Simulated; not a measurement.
**Sb$_{2}$O$_{3}$: field-gradient calculation**

- system: Sb$_{2}$O$_{3}$ (Fd-3m, 20 atoms in the cell)
- method: DFT PBE+D3(BJ), scalar-relativistic, plane waves, PAW, no spin polarisation

The structure derives from an entry of the Crystallography Open Database.

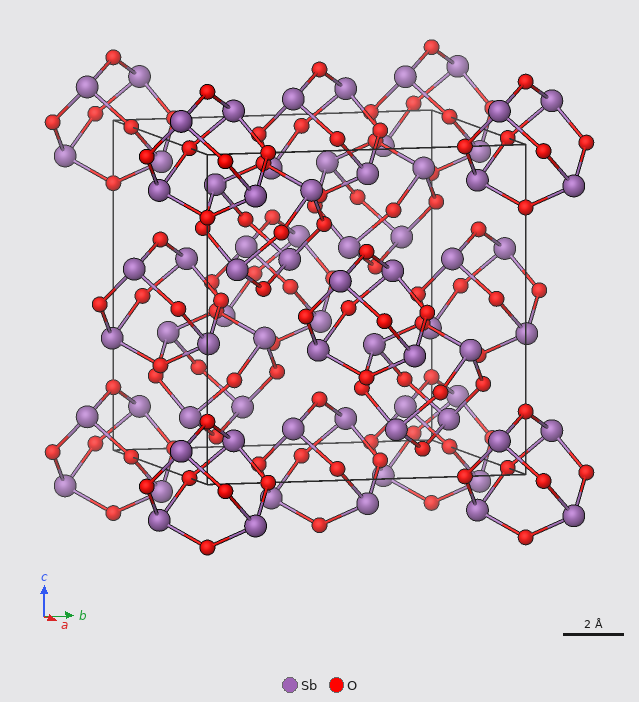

The structure (ball-and-stick view of the cell 4 times as large as that of the calculation, set on its symmetry axes, seen slightly off an axis).

Input:
```yaml
crystal:
  lattice:
    - [0.0, 5.5575885062, 5.5575885062]
    - [5.5575885062, 0.0, 5.5575885062]
    - [5.5575885062, 5.5575885062, 0.0]
  atoms:
    - { symbol: Sb, position: [0.8831469797, 0.8831469797, 0.8831469797] }
    - { symbol: Sb, position: [0.8994409392, 0.3668530203, 0.3668530203] }
    - { symbol: Sb, position: [0.8831469797, 0.8831469797, 0.3505590608] }
    - { symbol: Sb, position: [0.3668530203, 0.8994409392, 0.3668530203] }
    - { symbol: Sb, position: [0.3505590608, 0.8831469797, 0.8831469797] }
    - { symbol: Sb, position: [0.3668530203, 0.3668530203, 0.3668530203] }
    - { symbol: Sb, position: [0.8831469797, 0.3505590608, 0.8831469797] }
    - { symbol: Sb, position: [0.3668530203, 0.3668530203, 0.8994409392] }
    - { symbol: O, position: [0.8092890231, 0.1907109769, 0.1907109769] }
    - { symbol: O, position: [0.4407109769, 0.0592890231, 0.4407109769] }
    - { symbol: O, position: [0.1907109769, 0.8092890231, 0.8092890231] }
    - { symbol: O, position: [0.0592890231, 0.4407109769, 0.0592890231] }
    - { symbol: O, position: [0.1907109769, 0.8092890231, 0.1907109769] }
    - { symbol: O, position: [0.4407109769, 0.4407109769, 0.0592890231] }
    - { symbol: O, position: [0.8092890231, 0.1907109769, 0.8092890231] }
    - { symbol: O, position: [0.0592890231, 0.0592890231, 0.4407109769] }
    - { symbol: O, position: [0.4407109769, 0.0592890231, 0.0592890231] }
    - { symbol: O, position: [0.1907109769, 0.1907109769, 0.8092890231] }
    - { symbol: O, position: [0.0592890231, 0.4407109769, 0.4407109769] }
    - { symbol: O, position: [0.8092890231, 0.8092890231, 0.1907109769] }
basis:
  ecutwfc: 420
  ecutrho_ratio: 4
kpoints:
  mp_grid: { grid: [4, 4, 4] }
hamiltonian:
  xc: pbe
  dispersion: d3bj
scf:
  occupations: { method: gaussian, width: 0.05 }
output:
  forces: true
  stress: true
  eigenvalues: true
  efg:
    contact_densities: true
    quadrupole_moments_barn: { Sb: -0.543, O: -0.02558 }
```

Run as:
```bash
dft run input.yaml --threads 2 --pin off --max-ram 5120MiB --backend cpu --events-out ev --progress --plain --runs-dir out
```

The program's output:
```
Sb: output.efg is read without spin–orbit coupling, which moves field gradients at and beside such atoms by some per cent and up to a factor of two; PAW files take it under magnetization.noncollinear and magnetization.spin_orbit
Engine: dft, x86_64-unknown-linux-gnu
Pseudopotentials: kind: paw
Pseudopotential: Sb, paw, valence charge 15, recommended cutoff 420 eV (normal), Sb.paw
Pseudopotential: O, paw, valence charge 6, recommended cutoff 420 eV (normal), O.paw
Functional definition: PBE
  parameter kappa = 0.804
  parameter beta = 0.06672455060314922
  exchange = pbe_x(kappa = kappa, mu = beta*pi^2/3)
  correlation = pbe_c(beta = beta)
Crystal: 20 atoms, lattice volume = 343.312 Å³
Basis set: ecut = 420 eV, 6735 PW (Γ), exchange–correlation on 108×108×108 points (8 copies of the dense FFT grid, shifted against one another)
Bands: 116, of which v1, the nominal top of the filled ones, is band 96 counted from 1 (95 counted from 0)
Symmetry: 48 space group operations
Space group: Fd-3m (ITA 227), of the structure as read, at distance tolerance 7.0e-5 Å
k-points: 8 of 64
Non-local potential: Sb, projectors of the file, l = 0: 2, l = 1: 2, l = 2: 2, l = 3: 2
Non-local potential: O, projectors of the file, l = 0: 2, l = 1: 2, l = 2: 1
PAW form: soft (Blöchl's): semilocal exchange-correlation on the pseudo side does not see the compensation charge
PAW one-centre angular grid: Sb, 590 points (default); XC on 64 Gauss nodes
PAW one-centre angular grid: O, 110 points (default); XC on 64 Gauss nodes
Initial density: superposition of atomic densities (neutral atoms: chi_scale 0, normalization atom), corrected by the library's trained network
Initial wavefunctions: pseudopotential atomic-orbital guess
Functional: x = pbe(κ = 0.804, μ = 0.2195149727645171), c = pbe(β = 0.06672455060314922)
SCF iter   1: F=—  HF=-58685.533276 eV  |F-HF|=—  |Δ(HF+E_count)|=         —  Δρ=2.89e-3  dr2=5.53e-2  ethr=1.77e-3  ⟨swp⟩=6.0  Hψ=3639  notcnv=0
preconditioner: auto → Resta (q_TF=auto, 2.476 Å⁻¹)  ε∞=2.8  [insulator: Δε(μ)=3.034 eV  Ē_g=20.835 eV  σ=0.050 eV  W_gap=1.00  n_scr=88 (ndim 8)  ℏωp=27.8 eV  f_vac=0.089  D(μ)=0.00/eV (n_scr^D=0)  ε∞_Penn≈2.8]
SCF iter   2: F=—  HF=-58685.522923 eV  |F-HF|=—  |Δ(HF+E_count)|=   1.04e-2  Δρ=1.19e-3  dr2=4.96e-3  ethr=2.88e-5  ⟨swp⟩=2.2  Hψ=1893  notcnv=0  defer=95
SCF iter   3: F=—  HF=-58685.525817 eV  |F-HF|=—  |Δ(HF+E_count)|=   2.89e-3  Δρ=5.50e-4  dr2=8.87e-4  ethr=2.58e-6  ⟨swp⟩=2.1  Hψ=1230  notcnv=0  defer=56
automatic band count: iteration 3 solves 111 bands in place of 116: the levels show a gap, and the empty bands left out lie too high to hold charge; the band table lists the bands solved (type scf.n_extra_bands for more)
SCF iter   4: F=—  HF=-58685.527022 eV  |F-HF|=—  |Δ(HF+E_count)|=   1.21e-3  Δρ=2.68e-4  dr2=2.99e-4  ethr=4.62e-7  ⟨swp⟩=2.0  Hψ=1196  notcnv=0  defer=56
SCF iter   5: F=—  HF=-58685.527341 eV  |F-HF|=—  |Δ(HF+E_count)|=   3.19e-4  Δρ=7.80e-5  dr2=2.91e-5  ethr=1.56e-7  ⟨swp⟩=2.0  Hψ=1264  notcnv=0  defer=56
SCF iter   6: F=—  HF=-58685.527338 eV  |F-HF|=—  |Δ(HF+E_count)|=   2.98e-6  Δρ=2.50e-5  dr2=2.80e-6  ethr=1.52e-8  ⟨swp⟩=2.0  Hψ=1178  notcnv=0  defer=56
SCF iter   7: F=-58685.527347 eV  HF=-58685.527347 eV  |F-HF|=1.36e-7  |Δ(HF+E_count)|=   8.89e-6  Δρ=6.03e-6  dr2=9.70e-8  ethr=5.21e-11  ⟨swp⟩=9.4  Hψ=4144  notcnv=0
SCF 1 converged in 7 iterations: F = -58685.527347 eV  dr2 = 9.70e-8
  greatest PAW one-centre occupation: 0.997 electrons in one spin orbital (limit 2), on the Sb atom at site 6 (counted from 0), in its partial waves of l = 2
SCF converged after 7 iterations
Free energy (F): -58685.527347 eV
Harris-Foulkes:  -58685.527347 eV  (|F-HF|=1.36e-7)
Internal energy: -58685.527347 eV  (E = F + TS)
E sigma→0 (E₀):  -58685.527347 eV
Fermi energy:    8.343494 eV
--- Per-component energies (eV) ---
  E_band       = -1604.880090
  E_kinetic    = 3758.707229
  E_local      = -19390.217007  (includes V_loc(G=0)·N_el)
  E_nonlocal   = 3487.857350
  E_hartree    = 8415.858753
  E_xc         = -1990.913994
  E_vxc        = -1896.517371  (∫ρ·V_xc dr)
  E_paw        = -38508.078606  (= ΣΔE_a)
  E_vpaw       = -4396.451910  (= ΣTr[D̂ρ^β])
  E_aug_tail   = 0.029222  (compensation charges beyond the density's cutoff)
  E_ewald      = -14454.103129
  E_disp       = -4.667165  (pairwise vdW)
  E_smearing   = -0.000000  (= −TS)
  E_closure    = 0.000000  (closes the sum)
  Σ components = -58685.527347   (vs F -58685.527347, Δ=0.00e0)
--- Forces (eV/Å), atoms counted from 1 ---
  atom   1  Sb    -0.00315626    -0.00315626    -0.00315626
  atom   2  Sb     0.00315626    -0.00315626    -0.00315626
  atom   3  Sb     0.00315626     0.00315626    -0.00315626
  atom   4  Sb    -0.00315626     0.00315626    -0.00315626
  atom   5  Sb    -0.00315626     0.00315626     0.00315626
  atom   6  Sb     0.00315626     0.00315626     0.00315626
  atom   7  Sb     0.00315626    -0.00315626     0.00315626
  atom   8  Sb    -0.00315626    -0.00315626     0.00315626
  atom   9  O     -0.00013533    -0.00000000    -0.00000000
  atom  10  O      0.00000000    -0.00013533    -0.00000000
  atom  11  O      0.00013533     0.00000000    -0.00000000
  atom  12  O     -0.00000000     0.00013533    -0.00000000
  atom  13  O     -0.00000000    -0.00013533     0.00000000
  atom  14  O     -0.00000000    -0.00000000    -0.00013533
  atom  15  O     -0.00000000     0.00013533     0.00000000
  atom  16  O      0.00000000     0.00000000     0.00013533
  atom  17  O      0.00013533     0.00000000     0.00000000
  atom  18  O      0.00000000    -0.00000000    -0.00013533
  atom  19  O     -0.00013533     0.00000000     0.00000000
  atom  20  O      0.00000000    -0.00000000     0.00013533
  max |Σ_I F_I| component: 4.17e-17 eV/Å
--- Stress (GPa, compression-positive) ---
       -0.006012       0.000000      -0.000000
        0.000000      -0.006012      -0.000000
       -0.000000       0.000000      -0.006012
  P = ⅓ Tr σ = -0.0060 GPa (-0.060 kbar)
--- PAW observables at the nuclei: V_zz in 10²¹ V/m², potentials from the cell's mean, atoms counted from 1 ---
  atom   1  Sb V_zz =   -34.613649   η = 0.0000   by run symmetry: allowed   C_q = +454.4662 MHz
            electrostatic potential = -8407.260335 V   contact ρ = 1350138.950749 e/Å³
  atom   2  Sb V_zz =   -34.613649   η = 0.0000   by run symmetry: allowed   C_q = +454.4662 MHz
            electrostatic potential = -8407.260335 V   contact ρ = 1350138.950749 e/Å³
  atom   3  Sb V_zz =   -34.613649   η = 0.0000   by run symmetry: allowed   C_q = +454.4662 MHz
            electrostatic potential = -8407.260335 V   contact ρ = 1350138.950749 e/Å³
  atom   4  Sb V_zz =   -34.613649   η = 0.0000   by run symmetry: allowed   C_q = +454.4662 MHz
            electrostatic potential = -8407.260335 V   contact ρ = 1350138.950749 e/Å³
  atom   5  Sb V_zz =   -34.613649   η = 0.0000   by run symmetry: allowed   C_q = +454.4662 MHz
            electrostatic potential = -8407.260335 V   contact ρ = 1350138.950749 e/Å³
  atom   6  Sb V_zz =   -34.613649   η = 0.0000   by run symmetry: allowed   C_q = +454.4662 MHz
            electrostatic potential = -8407.260335 V   contact ρ = 1350138.950749 e/Å³
  atom   7  Sb V_zz =   -34.613649   η = 0.0000   by run symmetry: allowed   C_q = +454.4662 MHz
            electrostatic potential = -8407.260335 V   contact ρ = 1350138.950749 e/Å³
  atom   8  Sb V_zz =   -34.613649   η = 0.0000   by run symmetry: allowed   C_q = +454.4662 MHz
            electrostatic potential = -8407.260335 V   contact ρ = 1350138.950749 e/Å³
  atom   9  O  V_zz =    +9.511696   η = 0.8716   by run symmetry: allowed   C_q = -5.8832 MHz
            electrostatic potential = -624.186680 V   contact ρ = 2158.505401 e/Å³
  atom  10  O  V_zz =    +9.511696   η = 0.8716   by run symmetry: allowed   C_q = -5.8832 MHz
            electrostatic potential = -624.186680 V   contact ρ = 2158.505401 e/Å³
  atom  11  O  V_zz =    +9.511696   η = 0.8716   by run symmetry: allowed   C_q = -5.8832 MHz
            electrostatic potential = -624.186680 V   contact ρ = 2158.505401 e/Å³
  atom  12  O  V_zz =    +9.511696   η = 0.8716   by run symmetry: allowed   C_q = -5.8832 MHz
            electrostatic potential = -624.186680 V   contact ρ = 2158.505401 e/Å³
  atom  13  O  V_zz =    +9.511696   η = 0.8716   by run symmetry: allowed   C_q = -5.8832 MHz
            electrostatic potential = -624.186680 V   contact ρ = 2158.505401 e/Å³
  atom  14  O  V_zz =    +9.511696   η = 0.8716   by run symmetry: allowed   C_q = -5.8832 MHz
            electrostatic potential = -624.186680 V   contact ρ = 2158.505401 e/Å³
  atom  15  O  V_zz =    +9.511696   η = 0.8716   by run symmetry: allowed   C_q = -5.8832 MHz
            electrostatic potential = -624.186680 V   contact ρ = 2158.505401 e/Å³
  atom  16  O  V_zz =    +9.511696   η = 0.8716   by run symmetry: allowed   C_q = -5.8832 MHz
            electrostatic potential = -624.186680 V   contact ρ = 2158.505401 e/Å³
  atom  17  O  V_zz =    +9.511696   η = 0.8716   by run symmetry: allowed   C_q = -5.8832 MHz
            electrostatic potential = -624.186680 V   contact ρ = 2158.505401 e/Å³
  atom  18  O  V_zz =    +9.511696   η = 0.8716   by run symmetry: allowed   C_q = -5.8832 MHz
            electrostatic potential = -624.186680 V   contact ρ = 2158.505401 e/Å³
  atom  19  O  V_zz =    +9.511696   η = 0.8716   by run symmetry: allowed   C_q = -5.8832 MHz
            electrostatic potential = -624.186680 V   contact ρ = 2158.505401 e/Å³
  atom  20  O  V_zz =    +9.511696   η = 0.8716   by run symmetry: allowed   C_q = -5.8832 MHz
            electrostatic potential = -624.186680 V   contact ρ = 2158.505401 e/Å³
--- Band table (eV; the first three rows and the last of 8) ---
  k-point 0: bands = ["-21.1825", "-21.1825", "-21.1507", "-21.1507", "-21.1499", "-21.1499", "-21.1499", "-21.1373", "-21.1373", "-21.1373", "-21.1051", "-21.1051", "-21.1051", "-21.0919", "-21.0919", "-21.0919", "-21.0217", "-21.0217", "-21.0217", "-21.0154", "-21.0154", "-21.0154", "-21.0150", "-21.0150", "-21.0140", "-21.0140", "-20.9914", "-20.9914", "-20.9914", "-20.9893", "-20.9893", "-20.9893", "-20.9667", "-20.9542", "-20.9463", "-20.9463", "-20.9463", "-20.9422", "-20.9422", "-20.9422", "-11.7253", "-10.8846", "-10.3644", "-10.3644", "-10.3644", "-10.3592", "-10.3592", "-10.3592", "-10.0737", "-10.0737", "-9.5287", "-9.5287", "-1.7389", "-1.7389", "-1.7389", "-1.0364", "-1.0364", "-1.0364", "0.4921", "1.6823", "1.9839", "1.9839", "1.9839", "2.4077", "2.8397", "2.8397", "2.8397", "3.4643", "3.4643", "3.4643", "3.7146", "3.7146", "3.7146", "4.5327", "4.9530", "4.9530", "5.0648", "5.0648", "5.0648", "5.0887", "5.0887", "5.1740", "5.1740", "5.1740", "6.1040", "6.1040", "6.1040", "6.4096", "6.4096", "6.4096", "6.4521", "6.4521", "6.4521", "6.5649", "6.5649", "6.5649", "9.8767", "9.8767", "9.8767", "10.5100", "10.5100", "11.3629", "11.5126", "12.3754", "12.3754", "12.4568", "12.4568", "12.4568", "14.2039", "14.2039", "14.2039"]
  k-point 1: bands = ["-21.1789", "-21.1789", "-21.1542", "-21.1542", "-21.1482", "-21.1482", "-21.1479", "-21.1390", "-21.1377", "-21.1377", "-21.1045", "-21.1045", "-21.1031", "-21.0938", "-21.0931", "-21.0931", "-21.0210", "-21.0210", "-21.0207", "-21.0162", "-21.0155", "-21.0155", "-21.0145", "-21.0145", "-21.0140", "-21.0140", "-20.9921", "-20.9921", "-20.9912", "-20.9902", "-20.9902", "-20.9896", "-20.9648", "-20.9548", "-20.9475", "-20.9458", "-20.9458", "-20.9429", "-20.9429", "-20.9424", "-11.6584", "-11.0261", "-10.4991", "-10.4622", "-10.4622", "-10.2916", "-10.2916", "-10.1463", "-9.9946", "-9.9946", "-9.5787", "-9.5787", "-1.8021", "-1.6381", "-1.6381", "-1.1326", "-1.1326", "-1.0836", "0.7354", "1.9749", "1.9987", "1.9987", "2.0881", "2.2103", "2.6854", "2.7129", "2.7129", "3.4190", "3.4190", "3.4190", "3.6245", "3.8609", "3.8609", "4.3848", "4.7200", "4.7200", "4.9926", "4.9926", "5.1183", "5.1183", "5.1683", "5.2318", "5.3715", "5.3715", "6.1073", "6.1302", "6.1302", "6.1358", "6.2242", "6.2242", "6.4076", "6.4380", "6.5248", "6.5248", "6.7082", "6.7082", "10.1275", "10.2488", "10.2488", "10.7361", "10.7361", "11.3781", "11.7966", "12.0749", "12.0749", "12.7434", "12.7434", "12.7509", "13.6550", "13.6915", "13.6915"]
  k-point 2: bands = ["-21.1737", "-21.1737", "-21.1592", "-21.1592", "-21.1462", "-21.1462", "-21.1439", "-21.1429", "-21.1385", "-21.1385", "-21.1037", "-21.1037", "-21.0989", "-21.0980", "-21.0946", "-21.0946", "-21.0201", "-21.0201", "-21.0190", "-21.0179", "-21.0160", "-21.0160", "-21.0142", "-21.0142", "-21.0136", "-21.0136", "-20.9927", "-20.9927", "-20.9913", "-20.9913", "-20.9906", "-20.9903", "-20.9619", "-20.9568", "-20.9482", "-20.9446", "-20.9446", "-20.9445", "-20.9445", "-20.9428", "-11.5554", "-11.1946", "-10.5270", "-10.5046", "-10.5046", "-10.2774", "-10.2774", "-10.0492", "-9.8924", "-9.8924", "-9.6539", "-9.6539", "-1.8582", "-1.4468", "-1.4468", "-1.3194", "-1.3194", "-1.1296", "1.0443", "1.9552", "2.0287", "2.0287", "2.3594", "2.3668", "2.5781", "2.5781", "2.5906", "2.9214", "3.3902", "3.3902", "3.4608", "4.0116", "4.0116", "4.4799", "4.4799", "4.4869", "5.0556", "5.0556", "5.1418", "5.1418", "5.2864", "5.3041", "5.5215", "5.5215", "5.7710", "5.8956", "5.8956", "6.1128", "6.2415", "6.2415", "6.3005", "6.4051", "6.5954", "6.5954", "6.8095", "6.8095", "10.4153", "10.6046", "10.6046", "11.1736", "11.2649", "11.2649", "11.9928", "11.9928", "12.3668", "12.3668", "12.5065", "12.7028", "13.4633", "13.4633", "13.6158"]
  k-point 7: bands = ["-21.1664", "-21.1664", "-21.1654", "-21.1654", "-21.1448", "-21.1448", "-21.1441", "-21.1441", "-21.1395", "-21.1395", "-21.1018", "-21.1018", "-21.0989", "-21.0989", "-21.0963", "-21.0963", "-21.0195", "-21.0195", "-21.0182", "-21.0182", "-21.0160", "-21.0160", "-21.0142", "-21.0142", "-21.0138", "-21.0138", "-20.9924", "-20.9924", "-20.9916", "-20.9916", "-20.9915", "-20.9915", "-20.9585", "-20.9585", "-20.9481", "-20.9481", "-20.9443", "-20.9443", "-20.9432", "-20.9432", "-11.3808", "-11.3808", "-10.6395", "-10.6395", "-10.3019", "-10.3019", "-10.1361", "-10.1361", "-9.7888", "-9.7888", "-9.7437", "-9.7437", "-1.6587", "-1.6587", "-1.3819", "-1.3819", "-1.2458", "-1.2458", "1.5312", "1.5312", "2.0721", "2.0721", "2.3072", "2.3072", "2.5397", "2.5397", "3.0800", "3.0800", "3.2629", "3.2629", "3.6084", "3.6084", "4.0709", "4.0709", "4.3521", "4.3521", "4.9767", "4.9767", "5.1546", "5.1546", "5.3904", "5.3904", "5.6998", "5.6998", "5.8675", "5.8675", "6.0260", "6.0260", "6.2183", "6.2183", "6.3591", "6.3591", "6.6169", "6.6169", "6.7042", "6.7042", "10.9891", "10.9891", "11.1703", "11.1703", "11.3456", "11.3456", "11.7561", "11.7561", "12.2889", "12.2889", "12.6480", "12.6480", "12.8277", "12.8277", "13.7188"]
```

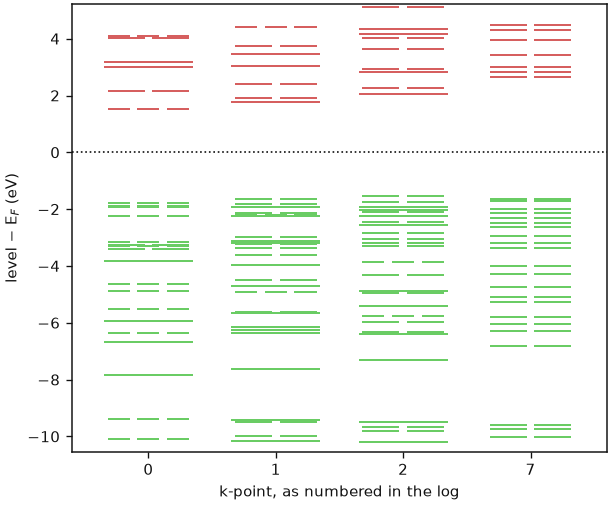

Kohn–Sham levels near the Fermi level (dotted) at the few k-points that the log prints; levels within 0.02 eV of each other stand side by side. Among these points the highest filled and lowest empty levels are 3.07 eV apart, which is the gap on the mesh.

Results in brief:

- outcome: converged
- space group (tolerance 0.01 Å): Fd-3m (227)
- electrons treated: 192
- free energy: −58685.5273 eV
- Fermi energy: 8.343 eV
- gap on the k-point mesh: 3.07 eV
- pressure: −0.01 GPa
- field gradient V_zz (10²¹ V/m²): Sb −34.61, Sb −34.61, Sb −34.61, Sb −34.61, Sb −34.61, Sb −34.61, Sb −34.61, Sb −34.61 (the first 8 of 20 sites)
- largest force (length of the vector): 0.005 eV/Å
- hardware: 2 threads of Intel Xeon @ 2.50GHz (Skylake/Cascade Lake), 189 GiB of memory available, shared host
- wall time: 21 s (CPU time 35 s)
- peak memory: 0.91 GiB

Notes:

Warnings of the run: the field gradients leave out spin–orbit coupling.
